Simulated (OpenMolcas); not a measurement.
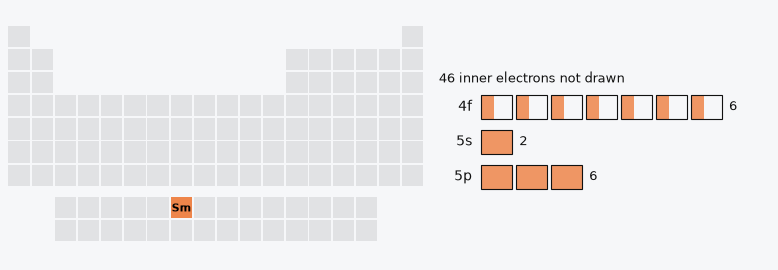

Left, the place of samarium in the periodic table; right, the outer shells of the leading configuration of the lowest level: a box for each of the 2l + 1 orbitals, shaded by the share of the shell that is filled, with the electron count at the right.

# Multiconfigurational calculation for Sm²⁺ (part 1 of 2)

Sm²⁺, among 6 point charges of −1 e at 2.79 Å, tetragonal octahedron (D4h), axial distortion 0.91, whose field is part of the energies. Computed at this level: state-averaged CASSCF, active space 6 electrons in the shell 4f, basis ANO-RCC-VDZP, DKH2 scalar Hamiltonian, spin-orbit coupling by RASSI with atomic mean-field integrals (OpenMolcas).

The input:
```
&GATEWAY
Coord
1

Sm 0.0 0.0 0.0
Basis=ANO-RCC-VDZP
Group=XYZ
NoMove
AngMom=0.0 0.0 0.0
AMFI
XField
3 Angstrom 0
2.790000 0.000000 0.000000 -1.000000
0.000000 2.790000 0.000000 -1.000000
0.000000 0.000000 2.538900 -1.000000
&SEWARD
&RASSCF
FileOrb=start.orb
Symmetry=1
Spin=7
nActEl=6 0 0
Inactive=15 12
Ras2=0 7
CIRoot=7 7 1
SDav=7
CIMx=300
Iter=120 100
PrWF=0.3
OrbListing=Nothing
MaxOrb=0
>>> COPY $Project.JobIph JOB001
&RASSCF
FileOrb=start.orb
Symmetry=1
Spin=5
nActEl=6 0 0
Inactive=15 12
Ras2=0 7
CIRoot=140 140 1
SDav=140
CIMx=300
Iter=120 100
PrWF=0.3
OrbListing=Nothing
MaxOrb=0
CIOnly
>>> COPY $Project.JobIph JOB002
&RASSCF
FileOrb=start.orb
Symmetry=1
Spin=3
nActEl=6 0 0
Inactive=15 12
Ras2=0 7
CIRoot=162 162 1
SDav=588
CIMx=300
Iter=120 100
PrWF=0.3
OrbListing=Nothing
MaxOrb=0
CIOnly
>>> COPY $Project.JobIph JOB003
&RASSCF
FileOrb=start.orb
Symmetry=1
Spin=1
nActEl=6 0 0
Inactive=15 12
Ras2=0 7
CIRoot=162 162 1
SDav=490
CIMx=300
Iter=120 100
PrWF=0.3
OrbListing=Nothing
MaxOrb=0
CIOnly
>>> COPY $Project.JobIph JOB004
&RASSI
NrOfJobIphs=3 7 86 76
1 2 3 4 5 6 7
1 2 3 4 5 6 7 8 9 10 11 12 13 14 15 16 17 18 19 20 21 22 23 24 25 26 27
28 29 30 31 32 33 34 35 36 37 38 39 40 41 42 43 44 45 46 47 48 49 50 51
52 53 54 55 56 57 58 59 60 61 62 63 64 65 66 67 68 69 70 71 72 73 74 75
76 77 78 79 80 81 82 83 84 85 86
1 2 3 4 5 6 7 8 9 10 11 12 13 14 15 16 17 18 19 20 21 22 23 24 25 26 27
28 29 30 31 32 33 34 35 36 37 38 39 40 41 42 43 44 45 46 47 48 49 50 51
52 53 54 55 56 57 58 59 60 61 62 63 64 65 66 67 68 69 70 71 72 73 74 75
76
IphNames
JOB001
JOB002
JOB003
EJob
SpinOrbit
DIPRint=1.0
SOCoupling=1000.0
Subsets=2
Property=9
'ANGMOM' 1 'ANGMOM' 2 'ANGMOM' 3 'MLTPL  1' 1 'MLTPL  1' 2 'MLTPL  1' 3
'AMFI' 1 'AMFI' 2 'AMFI' 3
SOProperty=3
'ANGMOM' 1 'ANGMOM' 2 'ANGMOM' 3
```

The file start.orb holds starting orbitals from an earlier step. A driver script formed the levels outside the program, from RASSI's spin-orbit matrix and the active-space energies, averaged over the components of each term or state.

Hardware: 1 CPU thread, shared host.

Run as:
```bash
OMP_NUM_THREADS=1 MOLCAS_MEM=2252 MOLCAS_PROJECT=a pymolcas a.inp > a.log  # once for each step of the input, in one work folder
```

Log (extracts):
```
--- SEWARD ---
Basis set label: SM.ANO-RCC...7S6P4D2F1G.

      Electronic valence basis set:
      ------------------
      Associated Effective Charge  62.000000 au
      Associated Actual Charge     62.000000 au
      Nuclear Model: Point charge

      Shell  nPrim  nBasis  Cartesian Spherical Contaminant
         s      25       7        X
         p      22       6        X
         d      15       4                 X
         f      11       2                 X
         g       4       1                 X
                  Relativistic Douglas-Kroll-Hess integrals:
                    - DKH order of Hamiltonian: 2
                    - DKH order of Properties : 0
                  Atomic mean-field integrals
--- RASSCF ---
Wave function specifications:
      -----------------------------

      Number of closed shell electrons          54
      Number of electrons in active shells       6
      Max number of holes in RAS1 space          0
      Max nr of electrons in RAS3 space          0
      Number of inactive orbitals               27
      Number of active orbitals                  7
      Number of secondary orbitals              34
      Spin quantum number                      3.0
      State symmetry                             1
Orbital specifications:
      -----------------------

      Symmetry species                           1   2
                                                ag  au
      Frozen orbitals                            0   0
      Inactive orbitals                         15  12
      Active orbitals                            0   7
      RAS1 orbitals                              0   0
      RAS2 orbitals                              0   7
      RAS3 orbitals                              0   0
      Secondary orbitals                        21  13
      Deleted orbitals                           0   0
      Number of basis functions                 36  32
      Number of CSFs                             7
      Number of root(s) required                 7
      Iter CI   SX   CI       RASSCF       Energy    max ROT     max BLB   max BLB  Level Ln srch  Step   QN
          iter iter root      energy       change     param      element    value   shift minimum  type update
 Nr of preliminary CI iterations:   1
      Total energies have been shifted. Add               -10000.00 au
        1   1    8    0  -420.22364058    0.00E+00   2.63E-02   11  24 2  5.82E-02*  0.53   0.00    SX    NO
        2   1    7    0  -420.22823468   -4.59E-03* -1.64E-02    7  23 2  3.87E-02*  0.43   0.00    SX    NO
        3   1    7    0  -420.22974209   -1.51E-03* -1.19E-02   11  24 1  2.59E-02*  0.50   0.00    SX    NO
        4   1    7    0  -420.23052940   -7.87E-04*  8.02E-03   10  23 1 -1.84E-02*  0.45   0.00    SX    NO
        5   1    7    0  -420.23087039   -3.41E-04*  3.27E-03   11  24 1  1.28E-02*  0.48   0.58    LS   YES
        6   1    6    0  -420.23121621   -3.46E-04*  3.19E-04   12  22 2  1.01E-03*  0.47   1.02    QN   YES
        7   1    6    0  -420.23121770   -1.49E-06*  1.72E-04   12  22 2  4.71E-04*  0.47   1.54    LS   YES
        8   1    6    0  -420.23121791   -2.08E-07* -5.73E-05   12  22 2  1.79E-04*  0.47   1.00    QN   YES
        9   1    5    0  -420.23121796   -4.83E-08* -8.37E-06   12  22 2  2.30E-05   0.47   1.10    QN   YES
       10   1    4    0  -420.23121796   -6.68E-10  -1.28E-06   15  16 1 -4.27E-06   0.47   1.13    QN   YES
      Convergence after 10 iterations
       11   1    4    0  -420.23121796   -2.36E-11  -1.28E-06   10  20 2 -9.32E-07   0.47   1.13    QN   YES
      Natural orbitals and occupation numbers for root  1
      sym 2:   1.000000   1.000000   1.000000   0.000000   1.000000   1.000000   1.000000
      Natural orbitals and occupation numbers for root  2
      sym 2:   1.000000   1.000000  -0.000000   1.000000   1.000000   1.000000   1.000000
      Natural orbitals and occupation numbers for root  3
      sym 2:   1.000000   1.000000   1.000000   1.000000   0.000000   1.000000   1.000000
::    RASSCF root number  1 Total energy: -10420.23270764
::    RASSCF root number  2 Total energy: -10420.23196090
::    RASSCF root number  3 Total energy: -10420.23196090
::    RASSCF root number  4 Total energy: -10420.23089593
::    RASSCF root number  5 Total energy: -10420.23035063
::    RASSCF root number  6 Total energy: -10420.23035063
::    RASSCF root number  7 Total energy: -10420.23029907
--- RASSCF ---
Wave function specifications:
      -----------------------------

      Number of closed shell electrons          54
      Number of electrons in active shells       6
      Max number of holes in RAS1 space          0
      Max nr of electrons in RAS3 space          0
      Number of inactive orbitals               27
      Number of active orbitals                  7
      Number of secondary orbitals              34
      Spin quantum number                      2.0
      State symmetry                             1
Orbital specifications:
      -----------------------

      Symmetry species                           1   2
                                                ag  au
      Frozen orbitals                            0   0
      Inactive orbitals                         15  12
      Active orbitals                            0   7
      RAS1 orbitals                              0   0
      RAS2 orbitals                              0   7
      RAS3 orbitals                              0   0
      Secondary orbitals                        21  13
      Deleted orbitals                           0   0
      Number of basis functions                 36  32
      Number of CSFs                           140
      Number of root(s) required               140
      Iter CI   SX   CI       RASSCF       Energy    max ROT     max BLB   max BLB  Level Ln srch  Step   QN
          iter iter root      energy       change     param      element    value   shift minimum  type update
 Nr of preliminary CI iterations:   1
        1   1    0    0-10420.03099788    0.00E+00   0.00E+00   14  27 2 -1.80E-02*  0.00   0.00    SX    NO
      Natural orbitals and occupation numbers for root  1
      sym 2:   0.770579   0.911673   0.923942   0.772304   0.824310   0.890623   0.906569
      Natural orbitals and occupation numbers for root  2
      sym 2:   0.923942   0.911673   0.770579   0.772304   0.824310   0.890623   0.906569
      Natural orbitals and occupation numbers for root  3
      sym 2:   0.952799   0.828894   0.824983   0.793217   0.824983   0.822325   0.952799
::    RASSCF root number  1 Total energy: -10420.13277247
::    RASSCF root number  2 Total energy: -10420.13277247
::    RASSCF root number  3 Total energy: -10420.13256035
::    RASSCF root number  4 Total energy: -10420.13246300
::    RASSCF root number  5 Total energy: -10420.13222937
::    RASSCF root number  6 Total energy: -10420.11877161
::    RASSCF root number  7 Total energy: -10420.11875767
::    RASSCF root number  8 Total energy: -10420.11875767
::    RASSCF root number  9 Total energy: -10420.11874161
::    RASSCF root number 10 Total energy: -10420.11859918
::    RASSCF root number 11 Total energy: -10420.11845299
::    RASSCF root number 12 Total energy: -10420.11843615
::    RASSCF root number 13 Total energy: -10420.11843615
::    RASSCF root number 14 Total energy: -10420.11811628
::    RASSCF root number 15 Total energy: -10420.11811628
::    RASSCF root number 16 Total energy: -10420.11799395
::    RASSCF root number 17 Total energy: -10420.11748578
::    RASSCF root number 18 Total energy: -10420.11748080
::    RASSCF root number 19 Total energy: -10420.11736937
::    RASSCF root number 20 Total energy: -10420.11729567
::    RASSCF root number 21 Total energy: -10420.11729567
::    RASSCF root number 22 Total energy: -10420.11723660
::    RASSCF root number 23 Total energy: -10420.11357290
::    RASSCF root number 24 Total energy: -10420.11343320
::    RASSCF root number 25 Total energy: -10420.11343320
::    RASSCF root number 26 Total energy: -10420.11315729
::    RASSCF root number 27 Total energy: -10420.11278384
::    RASSCF root number 28 Total energy: -10420.11266600
::    RASSCF root number 29 Total energy: -10420.11265116
::    RASSCF root number 30 Total energy: -10420.11246136
--- RASSCF ---
Wave function specifications:
      -----------------------------

      Number of closed shell electrons          54
      Number of electrons in active shells       6
      Max number of holes in RAS1 space          0
      Max nr of electrons in RAS3 space          0
      Number of inactive orbitals               27
      Number of active orbitals                  7
      Number of secondary orbitals              34
      Spin quantum number                      1.0
      State symmetry                             1
Orbital specifications:
      -----------------------

      Symmetry species                           1   2
                                                ag  au
      Frozen orbitals                            0   0
      Inactive orbitals                         15  12
      Active orbitals                            0   7
      RAS1 orbitals                              0   0
      RAS2 orbitals                              0   7
      RAS3 orbitals                              0   0
      Secondary orbitals                        21  13
      Deleted orbitals                           0   0
      Number of basis functions                 36  32
      Number of CSFs                           588
      Number of root(s) required               162
      Iter CI   SX   CI       RASSCF       Energy    max ROT     max BLB   max BLB  Level Ln srch  Step   QN
          iter iter root      energy       change     param      element    value   shift minimum  type update
 Nr of preliminary CI iterations:   1
        1   1    0    0-10420.02471477    0.00E+00   0.00E+00   14  27 2 -1.95E-02*  0.00   0.00    SX    NO
      Natural orbitals and occupation numbers for root  1
      sym 2:   0.851921   0.858562   0.869148   0.835331   0.867298   0.864599   0.853143
      Natural orbitals and occupation numbers for root  2
      sym 2:   0.853143   0.858562   0.869148   0.835331   0.864599   0.851921   0.867298
      Natural orbitals and occupation numbers for root  3
      sym 2:   0.851299   0.858927   0.871342   0.830179   0.865611   0.851299   0.871342
::    RASSCF root number  1 Total energy: -10420.04911979
::    RASSCF root number  2 Total energy: -10420.04911979
::    RASSCF root number  3 Total energy: -10420.04908865
::    RASSCF root number  4 Total energy: -10420.04482740
::    RASSCF root number  5 Total energy: -10420.04482740
::    RASSCF root number  6 Total energy: -10420.04456311
::    RASSCF root number  7 Total energy: -10420.04456311
::    RASSCF root number  8 Total energy: -10420.04428657
::    RASSCF root number  9 Total energy: -10420.04428657
::    RASSCF root number 10 Total energy: -10420.04402688
::    RASSCF root number 11 Total energy: -10420.04402621
::    RASSCF root number 12 Total energy: -10420.04381033
::    RASSCF root number 13 Total energy: -10420.04381033
::    RASSCF root number 14 Total energy: -10420.04370837
::    RASSCF root number 15 Total energy: -10420.04367715
::    RASSCF root number 16 Total energy: -10420.04367145
::    RASSCF root number 17 Total energy: -10420.04367145
::    RASSCF root number 18 Total energy: -10420.04366064
::    RASSCF root number 19 Total energy: -10420.04355728
::    RASSCF root number 20 Total energy: -10420.04353140
::    RASSCF root number 21 Total energy: -10420.04353140
::    RASSCF root number 22 Total energy: -10420.04352131
::    RASSCF root number 23 Total energy: -10420.04351349
::    RASSCF root number 24 Total energy: -10420.04350596
::    RASSCF root number 25 Total energy: -10420.04350596
::    RASSCF root number 26 Total energy: -10420.04349764
::    RASSCF root number 27 Total energy: -10420.04038647
::    RASSCF root number 28 Total energy: -10420.04036662
::    RASSCF root number 29 Total energy: -10420.04036662
::    RASSCF root number 30 Total energy: -10420.04036615
--- RASSCF ---
Wave function specifications:
      -----------------------------

      Number of closed shell electrons          54
      Number of electrons in active shells       6
      Max number of holes in RAS1 space          0
      Max nr of electrons in RAS3 space          0
      Number of inactive orbitals               27
      Number of active orbitals                  7
      Number of secondary orbitals              34
      Spin quantum number                      0.0
      State symmetry                             1
Orbital specifications:
      -----------------------

      Symmetry species                           1   2
                                                ag  au
      Frozen orbitals                            0   0
      Inactive orbitals                         15  12
      Active orbitals                            0   7
      RAS1 orbitals                              0   0
      RAS2 orbitals                              0   7
      RAS3 orbitals                              0   0
      Secondary orbitals                        21  13
      Deleted orbitals                           0   0
      Number of basis functions                 36  32
      Number of CSFs                           490
      Number of root(s) required               162
      Iter CI   SX   CI       RASSCF       Energy    max ROT     max BLB   max BLB  Level Ln srch  Step   QN
          iter iter root      energy       change     param      element    value   shift minimum  type update
 Nr of preliminary CI iterations:   1
        1   1    0    0-10419.97755914    0.00E+00   0.00E+00   14  27 2 -2.37E-02*  0.00   0.00    SX    NO
      Natural orbitals and occupation numbers for root  1
      sym 2:   0.853446   0.856331   0.867593   0.838038   0.863554   0.867593   0.853446
      Natural orbitals and occupation numbers for root  2
      sym 2:   0.986593   0.997184   1.013376   0.000060   1.013376   0.986593   1.002817
      Natural orbitals and occupation numbers for root  3
      sym 2:   0.986593   0.997184   1.013376   0.000060   1.013376   0.986593   1.002817
::    RASSCF root number  1 Total energy: -10420.01136359
::    RASSCF root number  2 Total energy: -10420.00873301
::    RASSCF root number  3 Total energy: -10420.00873301
::    RASSCF root number  4 Total energy: -10420.00789813
::    RASSCF root number  5 Total energy: -10420.00789813
::    RASSCF root number  6 Total energy: -10420.00739863
::    RASSCF root number  7 Total energy: -10420.00739863
::    RASSCF root number  8 Total energy: -10420.00725279
::    RASSCF root number  9 Total energy: -10420.00725181
::    RASSCF root number 10 Total energy: -10420.00725181
::    RASSCF root number 11 Total energy: -10420.00725053
::    RASSCF root number 12 Total energy: -10420.00711895
::    RASSCF root number 13 Total energy: -10420.00711895
::    RASSCF root number 14 Total energy: -10420.00702441
::    RASSCF root number 15 Total energy: -10420.00699625
::    RASSCF root number 16 Total energy: -10420.00699293
::    RASSCF root number 17 Total energy: -10420.00699293
::    RASSCF root number 18 Total energy: -10420.00697721
::    RASSCF root number 19 Total energy: -10420.00689425
::    RASSCF root number 20 Total energy: -10420.00686969
::    RASSCF root number 21 Total energy: -10420.00686969
::    RASSCF root number 22 Total energy: -10420.00685743
::    RASSCF root number 23 Total energy: -10420.00663179
::    RASSCF root number 24 Total energy: -10420.00663118
::    RASSCF root number 25 Total energy: -10420.00663118
::    RASSCF root number 26 Total energy: -10420.00663060
::    RASSCF root number 27 Total energy: -10420.00235068
::    RASSCF root number 28 Total energy: -10420.00235067
::    RASSCF root number 29 Total energy: -10420.00227232
::    RASSCF root number 30 Total energy: -10420.00227232
```

(Continued in part 2.) Outcome of the run: converged.

The OpenMolcas run behind this needed 76 s of wall time on one thread (processor not recorded).
